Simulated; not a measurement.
# La₂ZnNiO₆: single-point calculation (part 1 of 2)

The run: single-point calculation of La₂ZnNiO₆ (R-3, 10 atoms in the cell). Method and program: DFT PBEsol+U, scalar-relativistic, plane waves, PAW, Ueff = 7 eV on Ni d, spin-polarised.

The structure derives from a Materials Project entry. Figures and captions count atoms from 1; the log counts them from 0 in places.

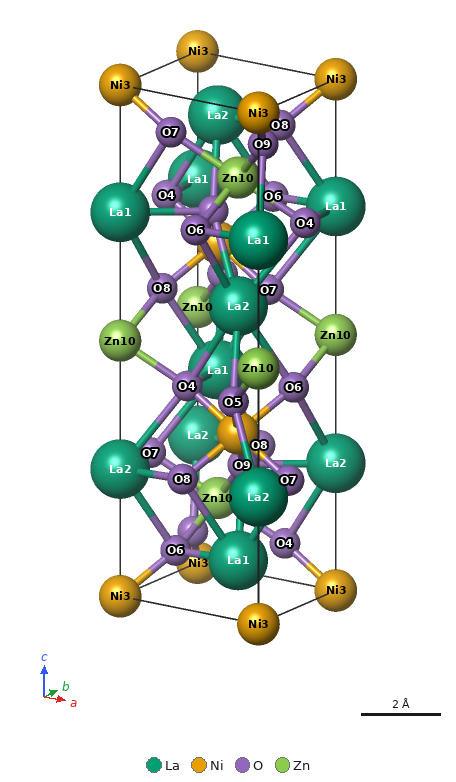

*The input geometry (ball-and-stick view of the cell 3 times as large as that of the calculation, set on its symmetry axes, seen slightly off an axis; atoms are numbered from 1 in the order of the input). An atom can appear more than once, as a periodic image.*

## The input
```yaml
crystal:
  lattice:
    - [2.77952424, 1.60475907, 4.39782181]
    - [-2.77952424, 1.60475907, 4.39782181]
    - [0.0, -3.20951813, 4.39782181]
  atoms:
    - { symbol: La, position: [0.75111, 0.75111, 0.75111] }
    - { symbol: La, position: [0.24889, 0.24889, 0.24889] }
    - { symbol: Ni, position: [0.0, 0.0, 0.0], spin: 4.0 }
    - { symbol: O, position: [0.76482, 0.305696, 0.172962] }
    - { symbol: O, position: [0.172962, 0.76482, 0.305696] }
    - { symbol: O, position: [0.305696, 0.172962, 0.76482] }
    - { symbol: O, position: [0.23518, 0.694304, 0.827038] }
    - { symbol: O, position: [0.694304, 0.827038, 0.23518] }
    - { symbol: O, position: [0.827038, 0.23518, 0.694304] }
    - { symbol: Zn, position: [0.5, 0.5, 0.5] }
basis:
  ecutwfc: 420
kpoints:
  mp_grid: { grid: [6, 6, 6] }
hamiltonian:
  xc: pbesol
  hubbard: { sites: [{ species: Ni, l: d, u_eff: 7.0 }] }
scf:
  occupations: { method: gaussian, width: 0.1 }
  lower_state_search: "off"
output:
  forces: true
  stress: true
  eigenvalues: true
  populations: true
magnetization:
  spin_polarized: true
```

Launch command:
```bash
dft run input.yaml --threads 8 --pin off --max-ram 14336MiB --backend cpu --events-out ev --progress --plain --runs-dir out
```

## What the program printed
```
La: projections on atomic orbitals take those of the free atom [Kr 4d10] 4f0 5s2 5p6 5d1 6s2, of charge +0.00 (hamiltonian.pseudopotentials.projection_atoms); the dataset's partial waves leave at most 1.9e-5 of an orbital's norm unspanned inside its sphere
Ni: projections on atomic orbitals take those of the free atom [Ne] 3s2 3p6 3d8 4s2, of charge +0.00 (hamiltonian.pseudopotentials.projection_atoms); the dataset's partial waves leave at most 1.6e-6 of an orbital's norm unspanned inside its sphere
O: projections on atomic orbitals take those of the free atom [He] 2s2 2p4, of charge +0.00 (hamiltonian.pseudopotentials.projection_atoms); the dataset's partial waves leave at most 1.9e-8 of an orbital's norm unspanned inside its sphere
Zn: projections on atomic orbitals take those of the free atom [Ar] 3d10 4s2, of charge +0.00 (hamiltonian.pseudopotentials.projection_atoms); the dataset's partial waves leave at most 6.8e-7 of an orbital's norm unspanned inside its sphere
Engine: dft, aarch64-unknown-linux-gnu
Pseudopotentials: kind: paw
Pseudopotential: La, paw, valence charge 11, recommended cutoff 420 eV (normal), La.paw
Pseudopotential: Ni, paw, valence charge 18, recommended cutoff 420 eV (normal), Ni.paw
Pseudopotential: O, paw, valence charge 6, recommended cutoff 420 eV (normal), O.paw
Pseudopotential: Zn, paw, valence charge 12, recommended cutoff 420 eV (normal), Zn.paw
Functional definition: PBEsol
  exchange = pbesol_x
  correlation = pbesol_c
Crystal: 10 atoms, lattice volume = 117.698 Å³
Basis set: ecut = 420 eV, 2295 PW (Γ), exchange–correlation on 80×80×80 points (8 copies of the dense FFT grid, shifted against one another)
Bands: 56, of which v1, the nominal top of the filled ones, is band 44 counted from 1 (43 counted from 0)
Symmetry: 6 space group operations
Space group: R-3 (ITA 148), of the structure as read, at distance tolerance 4.9e-5 Å
Magnetic group: BNS 148.17 (UNI 1247), of the structure as read, at distance tolerance 4.9e-5 Å
k-points: 40 of 216
Non-local potential: La, projectors of the file, l = 0: 3, l = 1: 2, l = 2: 2, l = 3: 3
Non-local potential: Ni, projectors of the file, l = 0: 3, l = 1: 2, l = 2: 3, l = 3: 1
Non-local potential: O, projectors of the file, l = 0: 2, l = 1: 2, l = 2: 1
Non-local potential: Zn, projectors of the file, l = 0: 2, l = 1: 2, l = 2: 3, l = 3: 1
PAW form: soft (Blöchl's): semilocal exchange-correlation on the pseudo side does not see the compensation charge
PAW frozen core: La, regenerated for the run's functional, and the local potential with it (the file was generated under x = pbe(κ = 0.804, μ = 0.2195149727645171), c = pbe(β = 0.06672455060314922))
PAW frozen core: Ni, regenerated for the run's functional, and the local potential with it (the file was generated under x = pbe(κ = 0.804, μ = 0.2195149727645171), c = pbe(β = 0.06672455060314922))
PAW frozen core: O, regenerated for the run's functional, and the local potential with it (the file was generated under x = pbe(κ = 0.804, μ = 0.2195149727645171), c = pbe(β = 0.06672455060314922))
PAW frozen core: Zn, regenerated for the run's functional, and the local potential with it (the file was generated under x = pbe(κ = 0.804, μ = 0.2195149727645171), c = pbe(β = 0.06672455060314922))
PAW one-centre angular grid: La, 590 points (default); XC on 64 Gauss nodes
PAW one-centre angular grid: Ni, 590 points (default); XC on 64 Gauss nodes
PAW one-centre angular grid: O, 110 points (default); XC on 64 Gauss nodes
PAW one-centre angular grid: Zn, 590 points (default); XC on 64 Gauss nodes
Initial density: superposition of atomic densities (chi_scale 0.1, normalization cell, long waves kept (reshape's long-wave potential 0.00 eV rms))
Starting moments: Σ|m| = 4 μB on 1 of 10 sites
Initial wavefunctions: pseudopotential atomic-orbital guess
Functional: x = pbesol(κ = 0.804, μ = 0.12345679012345678), c = pbesol(β = 0.046)
SCF iter   1: F=—  HF=-24775.059112 eV  |F-HF|=—  |Δ(HF+E_count)|=         —  Δρ=8.66e-2 (↑7.42e-2 ↓8.66e-2)  dr2=7.35e0  dr2_m=5.26e0  M=2.420 μB ∫|m|=2.513 μB  β_m=0.30  ethr=3.10e-3  ⟨swp⟩=4.2  Hψ=14201  notcnv=0
preconditioner: auto → Kerker (q_TF=auto, 2.599 Å⁻¹)  [metal: Δε(μ)=0.013 eV  Ē_g=9.749 eV  σ=0.100 eV  W_gap=0.08  n_scr=26 (ndim 8)  ℏωp=29.8 eV  f_vac=0.000  D(μ)=10.15/eV (n_scr^D=130)]
spin=Collinear: Kerker preconditioning applied to the charge; magnetization (m = ρ↑ − ρ↓) channel mixes plain (no charge-response kernel on spin).
SCF iter   2: F=—  HF=-24775.073542 eV  |F-HF|=—  |Δ(HF+E_count)|=   1.44e-2  Δρ=7.96e-2 (↑5.83e-2 ↓7.96e-2)  dr2=2.58e0  dr2_m=4.57e0  M=1.686 μB ∫|m|=2.111 μB  β_m=0.30  ethr=3.10e-3  ⟨swp⟩=2.7  Hψ=7622  notcnv=0  defer=248
SCF iter   3: F=—  HF=-24775.694507 eV  |F-HF|=—  |Δ(HF+E_count)|=   6.21e-1  Δρ=5.22e-2 (↑5.22e-2 ↓2.73e-2)  dr2=1.47e0  dr2_m=1.45e0  M=1.903 μB ∫|m|=2.347 μB  β_m=0.30  ethr=2.93e-3  ⟨swp⟩=3.0  Hψ=8383  notcnv=0  defer=310
SCF iter   4: F=—  HF=-24776.160796 eV  |F-HF|=—  |Δ(HF+E_count)|=   4.66e-1  Δρ=7.40e-2 (↑4.78e-2 ↓7.40e-2)  dr2=1.41e0  dr2_m=3.80e0  M=0.454 μB ∫|m|=2.013 μB  β_m=0.30  ethr=1.67e-3  ⟨swp⟩=2.5  Hψ=5261  notcnv=0  defer=308
SCF iter   5: F=—  HF=-24776.734961 eV  |F-HF|=—  |Δ(HF+E_count)|=   5.74e-1  Δρ=5.11e-2 (↑5.11e-2 ↓3.85e-2)  dr2=2.29e-1  dr2_m=2.11e0  M=0.317 μB ∫|m|=2.092 μB  β_m=0.30  ethr=1.60e-3  ⟨swp⟩=3.9  Hψ=8292  notcnv=0  defer=357
SCF iter   6: F=—  HF=-24777.243433 eV  |F-HF|=—  |Δ(HF+E_count)|=   5.08e-1  Δρ=4.00e-2 (↑3.62e-2 ↓4.00e-2)  dr2=5.83e-2  dr2_m=1.56e0  M=0.002 μB ∫|m|=2.151 μB  β_m=0.30  ethr=2.60e-4  ⟨swp⟩=2.5  Hψ=7957  notcnv=0  defer=441
SCF iter   7: F=—  HF=-24777.558874 eV  |F-HF|=—  |Δ(HF+E_count)|=   3.15e-1  Δρ=2.91e-2 (↑2.74e-2 ↓2.91e-2)  dr2=1.18e-2  dr2_m=8.58e-1  M=0.000 μB ∫|m|=2.110 μB  β_m=0.30  ethr=6.62e-5  ⟨swp⟩=2.1  Hψ=7056  notcnv=0  defer=433
SCF iter   8: F=—  HF=-24777.727283 eV  |F-HF|=—  |Δ(HF+E_count)|=   1.68e-1  Δρ=2.29e-2 (↑2.29e-2 ↓2.00e-2)  dr2=1.20e-2  dr2_m=4.95e-1  M=0.000 μB ∫|m|=2.068 μB  β_m=0.30  ethr=1.34e-5  ⟨swp⟩=2.0  Hψ=7721  notcnv=0  defer=433
SCF iter   9: F=—  HF=-24777.820718 eV  |F-HF|=—  |Δ(HF+E_count)|=   9.34e-2  Δρ=1.84e-2 (↑1.84e-2 ↓1.43e-2)  dr2=2.40e-2  dr2_m=2.86e-1  M=0.000 μB ∫|m|=2.038 μB  β_m=0.30  ethr=1.34e-5  ⟨swp⟩=1.5  Hψ=4987  notcnv=0  defer=433
Mixer restart at iter 9: flushing history
spin-set hold released at iteration 9 (site moments contracting): the magnetisation degrees of freedom join the quasi-Newton model from the next iteration; the mixer history was flushed
SCF iter  10: F=—  HF=-24777.867978 eV  |F-HF|=—  |Δ(HF+E_count)|=   4.73e-2  Δρ=1.29e-2 (↑1.29e-2 ↓1.17e-2)  dr2=4.90e-3  dr2_m=1.63e-1  M=0.000 μB ∫|m|=2.018 μB  β_m=0.65  ethr=1.34e-5  ⟨swp⟩=2.0  Hψ=7452  notcnv=0  defer=433
SCF iter  11: F=—  HF=-24777.943333 eV  |F-HF|=—  |Δ(HF+E_count)|=   7.54e-2  Δρ=9.47e-3 (↑9.47e-3 ↓3.04e-3)  dr2=1.29e-1  dr2_m=1.15e-2  M=0.000 μB ∫|m|=1.902 μB  β_m=0.49  ethr=5.57e-6  ⟨swp⟩=2.1  Hψ=7788  notcnv=0  defer=433
SCF iter  12: F=—  HF=-24777.925940 eV  |F-HF|=—  |Δ(HF+E_count)|=   1.74e-2  Δρ=1.69e-3 (↑1.08e-3 ↓1.69e-3)  dr2=3.74e-4  dr2_m=1.97e-3  M=0.000 μB ∫|m|=1.903 μB  β_m=0.75  ethr=5.57e-6  ⟨swp⟩=2.4  Hψ=8844  notcnv=0  defer=460
SCF iter  13: F=—  HF=-24777.930745 eV  |F-HF|=—  |Δ(HF+E_count)|=   4.80e-3  Δρ=1.88e-3 (↑5.06e-4 ↓1.88e-3)  dr2=1.81e-3  dr2_m=1.47e-3  M=0.000 μB ∫|m|=1.841 μB  β_m=0.87  ethr=4.25e-7  ⟨swp⟩=2.0  Hψ=7520  notcnv=0  defer=460
SCF iter  14: F=—  HF=-24777.936055 eV  |F-HF|=—  |Δ(HF+E_count)|=   5.31e-3  Δρ=1.24e-3 (↑6.76e-4 ↓1.24e-3)  dr2=3.46e-3  dr2_m=2.84e-4  M=0.000 μB ∫|m|=1.696 μB  β_m=0.82  ethr=4.25e-7  ⟨swp⟩=2.9  Hψ=7971  notcnv=0  defer=460
SCF iter  15: F=—  HF=-24777.936439 eV  |F-HF|=—  |Δ(HF+E_count)|=   3.84e-4  Δρ=8.47e-4 (↑8.47e-4 ↓4.61e-4)  dr2=6.50e-4  dr2_m=1.78e-4  M=0.000 μB ∫|m|=1.643 μB  β_m=0.74  ethr=4.25e-7  ⟨swp⟩=2.5  Hψ=7678  notcnv=0  defer=460
SCF iter  16: F=—  HF=-24777.936576 eV  |F-HF|=—  |Δ(HF+E_count)|=   1.36e-4  Δρ=8.97e-4 (↑8.97e-4 ↓4.51e-4)  dr2=1.31e-3  dr2_m=6.99e-5  M=0.000 μB ∫|m|=1.608 μB  β_m=0.87  ethr=4.25e-7  ⟨swp⟩=2.0  Hψ=6927  notcnv=0  defer=460
SCF iter  17: F=—  HF=-24777.936573 eV  |F-HF|=—  |Δ(HF+E_count)|=   2.92e-6  Δρ=2.06e-4 (↑8.07e-5 ↓2.06e-4)  dr2=7.42e-5  dr2_m=6.07e-6  M=0.000 μB ∫|m|=1.582 μB  β_m=0.93  ethr=4.25e-7  ⟨swp⟩=2.0  Hψ=7701  notcnv=0  defer=460
SCF iter  18: F=—  HF=-24777.936588 eV  |F-HF|=—  |Δ(HF+E_count)|=   1.56e-5  Δρ=6.71e-5 (↑4.48e-5 ↓6.71e-5)  dr2=1.22e-5  dr2_m=2.41e-7  M=0.000 μB ∫|m|=1.566 μB  β_m=0.97  ethr=8.43e-8  ⟨swp⟩=2.0  Hψ=5747  notcnv=0  defer=460
SCF iter  19: F=—  HF=-24777.936588 eV  |F-HF|=—  |Δ(HF+E_count)|=   2.38e-7  Δρ=1.10e-5 (↑9.63e-6 ↓1.10e-5)  dr2=3.55e-7  dr2_m=1.88e-8  M=0.000 μB ∫|m|=1.562 μB  β_m=0.97  ethr=1.39e-8  ⟨swp⟩=1.6  Hψ=5165  notcnv=0  defer=460
iter 20 did not close the SCF: its close was put off for a magnetic moment that had not settled (scf_convergence_deferred on its scf_iter line)
SCF iter  20: F=-24777.936588 eV  HF=-24777.936588 eV  |F-HF|=4.25e-8  |Δ(HF+E_count)|=   7.91e-8  Δρ=6.62e-6 (↑6.36e-6 ↓6.62e-6)  dr2=9.24e-8  dr2_m=9.47e-9  M=0.000 μB ∫|m|=1.562 μB  β_m=0.98  ethr=1.14e-10  ⟨swp⟩=13.1  Hψ=26562  notcnv=0
iter 21 did not close the SCF: its close was put off for a magnetic moment that had not settled (scf_convergence_deferred on its scf_iter line)
SCF iter  21: F=-24777.936589 eV  HF=-24777.936589 eV  |F-HF|=6.91e-10  |Δ(HF+E_count)|=   9.02e-8  Δρ=4.18e-6 (↑1.49e-6 ↓4.18e-6)  dr2=1.43e-8  dr2_m=4.96e-9  M=0.000 μB ∫|m|=1.562 μB  β_m=0.99  ethr=1.05e-10  ⟨swp⟩=2.5  Hψ=13339  notcnv=0
SCF iter  22: F=-24777.936589 eV  HF=-24777.936589 eV  |F-HF|=8.00e-11  |Δ(HF+E_count)|=   5.53e-8  Δρ=1.45e-6 (↑1.45e-6 ↓1.24e-6)  dr2=3.35e-9  dr2_m=9.21e-10  M=0.000 μB ∫|m|=1.562 μB  ethr=1.63e-11  ⟨swp⟩=2.0  Hψ=13580  notcnv=0
SCF 1 converged in 22 iterations: F = -24777.936589 eV  dr2 = 3.35e-9
  greatest PAW one-centre occupation: 1.001 electrons in one spin orbital (limit 2), on the Ni atom at site 2 (counted from 0), in its partial waves of l = 1
```

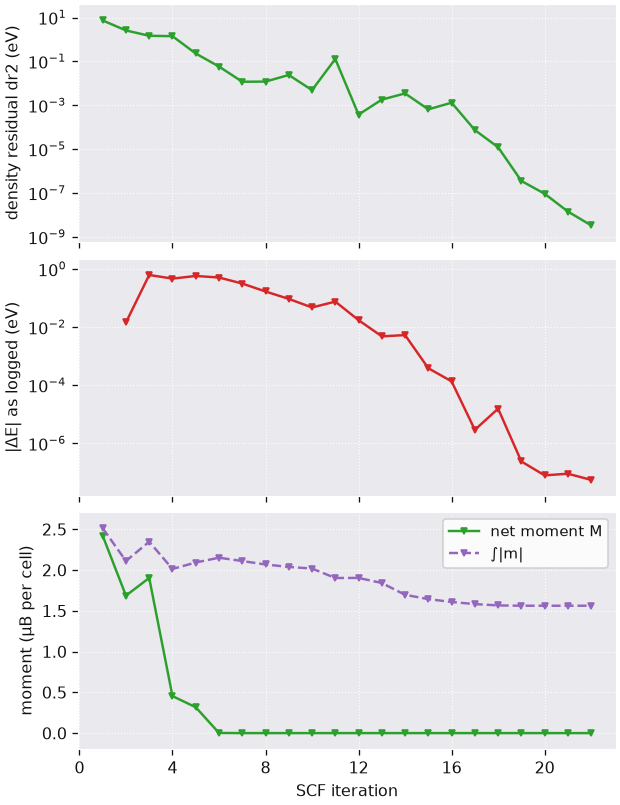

*Convergence of the self-consistent field: density residual dr2, size of the energy change and magnetic moment against the SCF iteration.*

The residual falls unevenly and jumps up by a factor of two or more 4 times on the way down. The net moment goes from 2.4 to 0.0 μB per cell.

The PBEsol+U single point behind this (10 atoms in its input) took 14 s on 8 threads of Arm Neoverse V1, with a peak memory of 1.2 GiB. The host was shared, so the time is rough. The program was a development build.
